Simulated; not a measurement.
## Single-point calculation of CH5Si2 (charge +1)

The run: single-point calculation of CH5Si2, charge +1. Method and program: RHF-CCSD(T), frozen core/def2-TZVPP.

The geometry is a minimum found at another level. The geometry comes from this level: PBE0-D4/def2-TZVP.

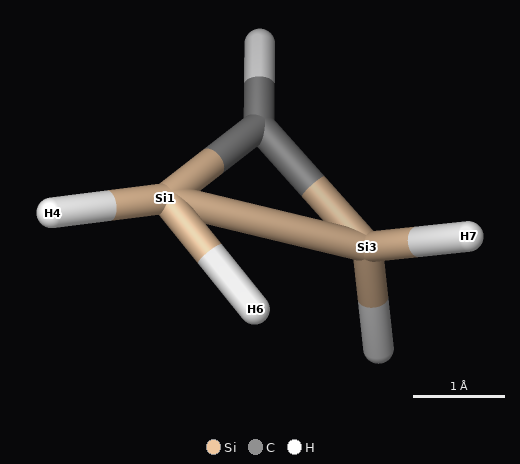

Figure 1. The structure as given in the input (stick view, seen at a tilt; atoms are numbered from 1 in the order of the input). Bond lengths as drawn: C–H 1.08 Å, C–Si 1.68 to 1.82 Å, H–Si 1.47 to 1.60 Å and Si–Si 2.44 Å.

**Key numbers**

| quantity | value |
| --- | --- |
| outcome | converged |
| total energy | −16837.7832 eV |
| mean-field energy | −16825.5897 eV |
| CCSD correlation | −11.6500 eV |
| (T) correction | −0.5434 eV |
| T1 diagnostic | 0.015 |
| SCF solution under orbital rotations | stable |
| hardware | 2 threads of Intel Xeon, 31 GiB of memory available, shared host |
| wall time | 25 s (CPU time 46 s) |
| peak memory | 1.7 GiB |

**Input file**
```yaml
crystal:
  periodic: [false, false, false]
  atoms:
    - {symbol: Si, position_ang: [-1.025948, 0.617563, -0.590905]}
    - {symbol: C, position_ang: [0.461867, -0.027550, -1.047769]}
    - {symbol: Si, position_ang: [0.728323, -0.489515, 0.689178]}
    - {symbol: H, position_ang: [-2.306256, 1.295945, -0.851060]}
    - {symbol: H, position_ang: [1.049541, -0.146210, -1.945525]}
    - {symbol: H, position_ang: [-0.884165, 0.253187, 0.958157]}
    - {symbol: H, position_ang: [1.528450, 0.347548, 1.603636]}
    - {symbol: H, position_ang: [0.448189, -1.850959, 1.184288]}
basis:
  gaussian: {orbitals: def2-TZVPP}
total_charge: 1
correlation: {method: ccsd_t}
```

Launched with:
```bash
dft run in.yaml --threads 2 --pin off --events-out ev --progress --plain --max-ram 4352MiB
```

**What the program printed**
```
Functional definition: HF
  name "HF"
  cite "Fock, Z. Phys. 61, 126 (1930) doi:10.1007/BF01340294"
  parent pbe
  exchange = exact_x
  correlation = 0
1056 factors; integrals over basis functions are off by at most 9.7e-4 eV
mean field evaluation 1: about -16818.5631 eV, gradient 5.0e1 eV
mean field evaluation 2: about -16818.8257 eV, gradient 5.0e1 eV
mean field evaluation 4: about -16825.4921 eV, gradient 4.2e0 eV
mean field evaluation 8: about -16825.5886 eV, gradient 3.0e-1 eV
mean field evaluation 16: about -16825.5897 eV, gradient 2.0e-6 eV
mean field -16825.58970100 eV, -618.3290167175 hartree, gradient 2.0e-6 eV, S^2 0.000000; 0 other end points of the search recorded, 0 dependent functions left out
11 core orbitals not correlated: weight in the atoms' cores, before any rotation towards them, 1.000 or more for the frozen orbitals, at most 0.000 for the correlated occupied ones
reference -16825.58970100 eV, -618.3290167175 hartree; 8, 8 occupied and 166, 166 virtual orbitals, 1056 factors
second order -10.58340962 eV of doubles, -0.00000000 eV of singles
cycle   1  -11.20127647 eV  change   -6.2e-1 eV  update   8.7e-2
cycle   2  -11.58533110 eV  change   -3.8e-1 eV  update   2.9e-2
cycle   3  -11.65468828 eV  change   -6.9e-2 eV  update   1.3e-2
cycle   4  -11.64970232 eV  change    5.0e-3 eV  update   4.1e-3
cycle   5  -11.64993550 eV  change   -2.3e-4 eV  update   1.8e-3
cycle   6  -11.64994188 eV  change   -6.4e-6 eV  update   6.0e-4
cycle   7  -11.65001142 eV  change   -7.0e-5 eV  update   2.4e-4
cycle   8  -11.65007465 eV  change   -6.3e-5 eV  update   8.5e-5
cycle   9  -11.65005859 eV  change    1.6e-5 eV  update   2.6e-5
cycle  10  -11.65004545 eV  change    1.3e-5 eV  update   8.7e-6
```

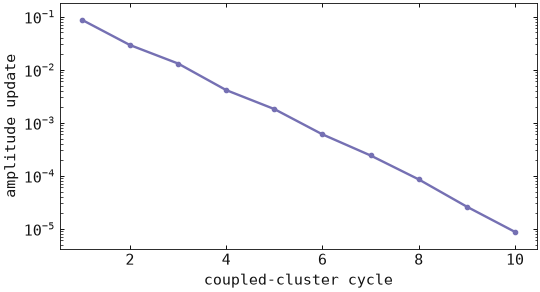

Figure 2. Convergence of the coupled-cluster equations: amplitude update against the coupled-cluster cycle. The residual falls at every step.

```
perturbative correction -0.54342241 eV, -0.0199704053 hartree
Total energy: -16837.78316886 eV, -618.7771183964 hartree
```
